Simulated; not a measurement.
**MgNH (triplet): correlated methods under varied settings at scale of all distances = 2.039**

What do other methods and options give for MgNH (triplet) at this geometry, and how long do they take?

Computed with an electronic-structure code, Gaussian basis. Level: the settings change from run to run.

22 further runs of the same task are left out: 8 for a known fault of the program, 10 that didn't finish, 4 set aside as unsound or not needed. Runs told in other sessions of the task aren't counted.

## 1. The system

The geometry derives from a PBE0/def2-TZVP stationary point (not a proven minimum). All distances are scaled together.

3 atoms, charge 0, spin multiplicity 3.

Atoms are counted from 1 here; the program's logs count them from 0.

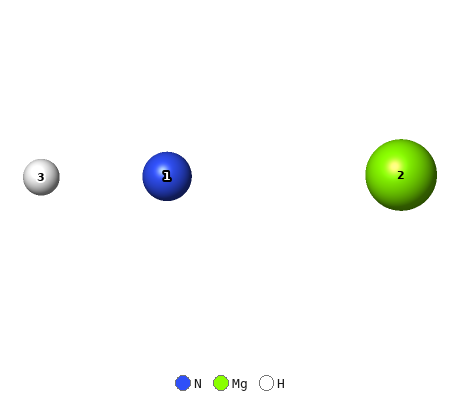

The geometry (nitrogen blue, magnesium green, hydrogen white); atoms are numbered from 1 in the order of the file.

## 2. MP2 on ROHF/6-31G*

Input file in.yaml:

```yaml
crystal:
  periodic: [false, false, false]
  atoms:
    - {symbol: N, position_ang: [0.000000, 0.000000, 0.591786]}
    - {symbol: Mg, position_ang: [0.000000, 0.000000, -3.245001]}
    - {symbol: H, position_ang: [0.000000, 0.000000, 2.653215]}
basis:
  gaussian: {orbitals: "6-31G*"}
magnetization: {spin_polarized: false, initial_magnetization: 2}
correlation: {method: mp2, electrons: outside_noble_gas}
```

Run with:

```
$ dft run in.yaml --threads 1 --pin off --events-out ev --progress --plain --max-ram 2393MiB
```

The program printed:

```text
Functional definition: HF
  name "HF"
  cite "Fock, Z. Phys. 61, 126 (1930) doi:10.1007/BF01340294"
  parent pbe
  exchange = exact_x
  correlation = 0
306 factors; integrals over basis functions are off by at most 6.6e-4 eV
mean field evaluation 1: about -6921.1363 eV, gradient 7.2e0 eV
mean field evaluation 2: about -6921.1457 eV, gradient 7.2e0 eV
mean field evaluation 4: about -6921.6679 eV, gradient 1.0e0 eV
mean field evaluation 8: about -6921.6910 eV, gradient 1.1e-1 eV
mean field evaluation 16: about -6917.9022 eV, gradient 1.9e1 eV
mean field evaluation 32: about -6920.8925 eV, gradient 1.6e-1 eV
mean field evaluation 64: about -6920.8391 eV, gradient 6.6e-1 eV
mean field evaluation 96: about -6917.8666 eV, gradient 1.6e1 eV
mean field -6921.69119242 eV, -254.3674596305 hartree, gradient 7.9e-6 eV, S^2 2.000000; 9 other end points of the search recorded, 0 dependent functions left out
mean field evaluation 128: about -6924.7031 eV, gradient 3.2e-1 eV
unrestricted determinant -6924.71592224 eV, -254.4786164014 hartree, S^2 2.9088
6 core orbitals not correlated: weight in the atoms' cores, before any rotation towards them, 1.000 or more for the frozen orbitals, at most 0.000 for the correlated occupied ones
reference -6921.69119242 eV, -254.3674596305 hartree; 5, 3 occupied and 25, 27 virtual orbitals, 306 factors
second order -4.29040921 eV of doubles, -0.13267715 eV of singles
Total energy: -6926.11427877 eV, -254.5300050561 hartree
```

Run time: 0.51 s. Hardware: 1 thread of INTEL XEON PLATINUM 8581C at 2.10GHz, shared host.

## 3. MP2 on UHF/aug-cc-pVDZ

Edit in.yaml of step 2 so:

```diff
@@ -7,4 +7,5 @@
 basis:
-  gaussian: {orbitals: "6-31G*"}
-magnetization: {spin_polarized: false, initial_magnetization: 2}
+  gaussian: {orbitals: aug-cc-pVDZ}
+magnetization: {spin_polarized: true, initial_magnetization: 2}
+hamiltonian: {pseudopotentials: {relativity: none}}
 correlation: {method: mp2, electrons: outside_noble_gas}
```

The command is unchanged.

The program printed (excerpt; [...] marks lines left out):

```text
Functional definition: HF
  name "HF"
  cite "Fock, Z. Phys. 61, 126 (1930) doi:10.1007/BF01340294"
  parent pbe
[...]
576 factors; integrals over basis functions are off by at most 9.3e-4 eV
[...]
mean field -6925.29061729 eV, -254.4997360550 hartree, gradient 2.3e-6 eV, S^2 2.908839; 5 other end points of the search recorded, 0 dependent functions left out
6 core orbitals not correlated: weight in the atoms' cores, before any rotation towards them, 1.000 or more for the frozen orbitals, at most 0.000 for the correlated occupied ones
reference -6925.29061729 eV, -254.4997360550 hartree; 5, 3 occupied and 48, 50 virtual orbitals, 576 factors
second order -2.77134860 eV of doubles, -0.00000000 eV of singles
Total energy: -6928.06196590 eV, -254.6015812376 hartree
```

Run time: 0.78 s. Hardware: 1 thread of INTEL XEON PLATINUM 8581C at 2.10GHz, shared host.

From the report: ⟨S²⟩ of the determinant 2.909 (pure triplet: 2.00). The determinant of MP2 (⟨S²⟩ 2.91) is far from a pure spin state, so its energy mixes those of several spin states; that is harmless only where they are near-degenerate.

## 4. NEVPT4(SD)(2,4)/6-31G

Input file in.yaml:

```yaml
crystal:
  periodic: [false, false, false]
  atoms:
    - {symbol: N, position_ang: [0.000000, 0.000000, 0.591786]}
    - {symbol: Mg, position_ang: [0.000000, 0.000000, -3.245001]}
    - {symbol: H, position_ang: [0.000000, 0.000000, 2.653215]}
basis:
  gaussian: {orbitals: 6-31G, point_charges: [{charge: 1.00, position_ang: [4.107, 0.182, 0.961]}]}
magnetization: {spin_polarized: false, initial_magnetization: 2}
correlation: {method: fic_nevpt4_sd, electrons: outside_noble_gas, active_space: {window: {electrons: 2, orbitals: 4}, states: [{multiplicity: 3, weights: [0.5, 0.5, 0.5, 0.5]}]}}
```

Same command.

The program printed (excerpt; [...] marks lines left out):

```text
Functional definition: HF
  name "HF"
  cite "Fock, Z. Phys. 61, 126 (1930) doi:10.1007/BF01340294"
  parent pbe
[...]
489 factors; integrals over basis functions are off by at most 5.0e-8 eV
[...]
mean field -6921.73674397 eV, -254.3691336194 hartree, gradient 2.0e-6 eV, S^2 2.000000; 19 other end points of the search recorded, 0 dependent functions left out
reference -6921.73674397 eV, -254.3691336194 hartree; 11, 9 occupied and 13, 15 virtual orbitals, 489 factors
state -6919.94316692 eV, -254.3032208782 hartree
state -6919.43405630 eV, -254.2845114083 hartree
state -6919.28696122 eV, -254.2791057639 hartree
state -6911.17171736 eV, -253.9808760526 hartree
state -6919.94316692 eV, -254.3032208782 hartree; corrected -6927.53791149 eV, -254.5823225934 hartree
state -6919.43405630 eV, -254.2845114083 hartree; corrected -6922.94680595 eV, -254.4136025767 hartree
state -6919.28696122 eV, -254.2791057639 hartree; corrected -6922.87377058 eV, -254.4109185763 hartree
state -6911.17171736 eV, -253.9808760526 hartree; corrected 106277550658.46513367 eV, 3905627949.1874294281 hartree
[...]
state -6915.19875088 eV, -254.1288668049 hartree; corrected -6925.33767988 eV, -254.5014655732 hartree
state -6914.17078406 eV, -254.0910897211 hartree; corrected -6921.29662173 eV, -254.3529594251 hartree
WARN: the results are in doubt because the series of the state at -6917.69056413 eV, -254.2204392525 hartree diverges, with the sixth order 1.40 times the fourth; more orbitals belong in the active space
WARN: the results are in doubt because a perturber of the state at -6915.19875088 eV, -254.1288668049 hartree has the amplitude 2.00; its orbitals belong in the active space
[...]
WARN: the results are in doubt because another end's mean lies 0.899 eV lower, and its corrected mean 26569389394.596 eV higher
Total energy: -6923.31898821 eV, -254.4272800227 hartree
In doubt: the series of the state at -6917.69056413 eV, -254.2204392525 hartree diverges, with the sixth order 1.40 times the fourth; more orbitals belong in the active space
In doubt: a perturber of the state at -6915.19875088 eV, -254.1288668049 hartree has the amplitude 2.00; its orbitals belong in the active space
In doubt: the series of the state at -6914.17078406 eV, -254.0910897211 hartree diverges, with the sixth order 1.03 times the fourth; more orbitals belong in the active space
In doubt: another end's mean lies 0.899 eV lower, and its corrected mean 26569389394.596 eV higher
```

Run time: 1.6 s. Hardware: 1 thread of INTEL XEON PLATINUM 8581C at 2.10GHz, shared host.

From the report: 16 determinants; active occupations (of the averaged states) 0.64, 0.50, 0.50, 0.36. The program marks this result as in doubt; its last lines say why.

## 5. BCCD(T) on ROHF/6-31G

Input file in.yaml:

```yaml
crystal:
  periodic: [false, false, false]
  atoms:
    - {symbol: N, position_ang: [0.000000, 0.000000, 0.591786]}
    - {symbol: Mg, position_ang: [0.000000, 0.000000, -3.245001]}
    - {symbol: H, position_ang: [0.000000, 0.000000, 2.653215]}
basis:
  gaussian: {orbitals: 6-31G}
magnetization: {spin_polarized: false, initial_magnetization: 2}
correlation: {method: bccd_t, electrons: all, diis_vectors: 12}
accuracy: high
output: {forces: true}
```

The command is unchanged.

The program printed (excerpt; [...] marks lines left out):

```text
Functional definition: HF
  name "HF"
  cite "Fock, Z. Phys. 61, 126 (1930) doi:10.1007/BF01340294"
  parent pbe
[...]
507 factors; integrals over basis functions are off by at most 4.0e-9 eV
[...]
mean field -6921.64151936 eV, -254.3656341793 hartree, gradient 2.0e-8 eV, S^2 2.000000; 10 other end points of the search recorded, 0 dependent functions left out
[...]
determinant -6921.64151936 eV, -254.3656341793 hartree, with singles and doubles -6926.75235623 eV, -254.5534539701 hartree
determinant -6920.86647641 eV, -254.3371518761 hartree, with singles and doubles -6923.55535448 eV, -254.4359663227 hartree
determinant -6920.50548322 eV, -254.3238856211 hartree, with singles and doubles -6923.21750692 eV, -254.4235506541 hartree
determinant -6920.29599061 eV, -254.3161869099 hartree, with singles and doubles -6922.97437528 eV, -254.4146157308 hartree
[...]
determinant -6921.28286477 eV, -254.3524538664 hartree, with singles and doubles -6926.78400978 eV, -254.5546172165 hartree
unrestricted determinant -6924.68876072 eV, -254.4776182337 hartree, S^2 2.9099
reference -6921.64151936 eV, -254.3656341793 hartree; 11, 9 occupied and 13, 15 virtual orbitals, 507 factors
second order -3.11510248 eV of doubles, -0.07035966 eV of singles
cycle   1  -5.19712288 eV  change   -5.9e-2 eV  update   4.5e-2
[...]
cycle  39  -5.18212989 eV  change    1.0e-9 eV  update  5.8e-10
perturbative correction -0.05215820 eV, -0.0019167784 hartree
WARN: these amplitudes may be one of several solutions (largest doubles amplitude 0.21, level shift 2.13 eV)
[...]
Total energy: -6926.87580745 eV, -254.5579907186 hartree
Atom 0 at     0.000000     0.000000     0.591786 Å, force     0.000000    -0.000000     1.017533 eV/Å
Atom 1 at     0.000000     0.000000    -3.245001 Å, force    -0.000000    -0.000000    -0.038251 eV/Å
Atom 2 at     0.000000     0.000000     2.653215 Å, force    -0.000000     0.000000    -0.979283 eV/Å
Dipole moment:    -0.000000    -0.000000     0.082294 e Å
```

Run time: 6.5 s. Hardware: 1 thread of INTEL XEON PLATINUM 8581C at 2.10GHz, shared host.

From the report: correlation -5.2343 eV; largest double amplitude 0.21. The report flags that the cluster equations may have other roots.

## 6. BCCD(T)/6-31G

Edit in.yaml of step 5 so:

```diff
@@ -7,6 +7,6 @@
 basis:
-  gaussian: {orbitals: 6-31G}
+  gaussian: {orbitals: 6-31G, point_charges: [{charge: -0.50, position_ang: [4.660, -0.734, -0.785]}]}
 magnetization: {spin_polarized: false, initial_magnetization: 2}
-correlation: {method: bccd_t, electrons: all, diis_vectors: 12}
-accuracy: high
+hamiltonian: {xc: {name: r2SCAN}}
+correlation: {method: bccd_t, electrons: outside_noble_gas, diis_vectors: 12}
 output: {forces: true}
```

Same command.

The program printed (excerpt; [...] marks lines left out):

```text
Functional definition: r2SCAN
  name "r2SCAN"
  cite "Furness, Kaplan, Ning, Perdew & Sun, J. Phys. Chem. Lett. 11, 8208 (2020) doi:10.1021/acs.jpclett.0c02405"
  cite "Furness, Kaplan, Ning, Perdew & Sun, J. Phys. Chem. Lett. 11, 9248 (2020) doi:10.1021/acs.jpclett.0c03077"
  parent r2scan
[...]
296 factors; integrals over basis functions are off by at most 2.3e-4 eV
[...]
mean field -6940.74965578 eV, -255.0678452408 hartree, gradient 3.9e-6 eV, S^2 2.000000; 4 other end points of the search recorded, 0 dependent functions left out
unrestricted determinant -6924.71934309 eV, -254.4787421151 hartree, S^2 2.9103
6 core orbitals not correlated: weight in the atoms' cores, before any rotation towards them, 1.000 or more for the frozen orbitals, at most 0.000 for the correlated occupied ones
reference -6921.29037620 eV, -254.3527299064 hartree; 5, 3 occupied and 13, 15 virtual orbitals, 296 factors
second order -3.27972084 eV of doubles, -0.31886318 eV of singles
cycle   1  -4.18026510 eV  change   -9.6e-1 eV  update   1.5e-1
[...]
cycle  29  -5.42063449 eV  change    5.5e-9 eV  update   3.2e-7
perturbative correction -0.04789175 eV, -0.0017599895 hartree
WARN: these amplitudes may be one of several solutions (largest doubles amplitude 0.20, level shift 1.83 eV)
[...]
Total energy: -6926.75890245 eV, -254.5536945392 hartree
Atom 0 at     0.000000     0.000000     0.591786 Å, force    -0.000087     0.000014     0.992669 eV/Å
Atom 1 at     0.000000     0.000000    -3.245001 Å, force     0.011544    -0.001818    -0.025490 eV/Å
Atom 2 at     0.000000     0.000000     2.653215 Å, force     0.002348    -0.000370    -0.962792 eV/Å
Dipole moment:     0.140997    -0.022208     0.132083 e Å
```

Wall time 4 s (1 thread of INTEL XEON PLATINUM 8581C at 2.10GHz, shared host).

From the report: correlation -5.4685 eV; largest double amplitude 0.20. The report flags that the cluster equations may have other roots.

[end of part 1 of 2]

Hardware for the timed runs behind this: one thread of Intel Xeon Platinum 8581C. The machines were shared, and the program was a development build.
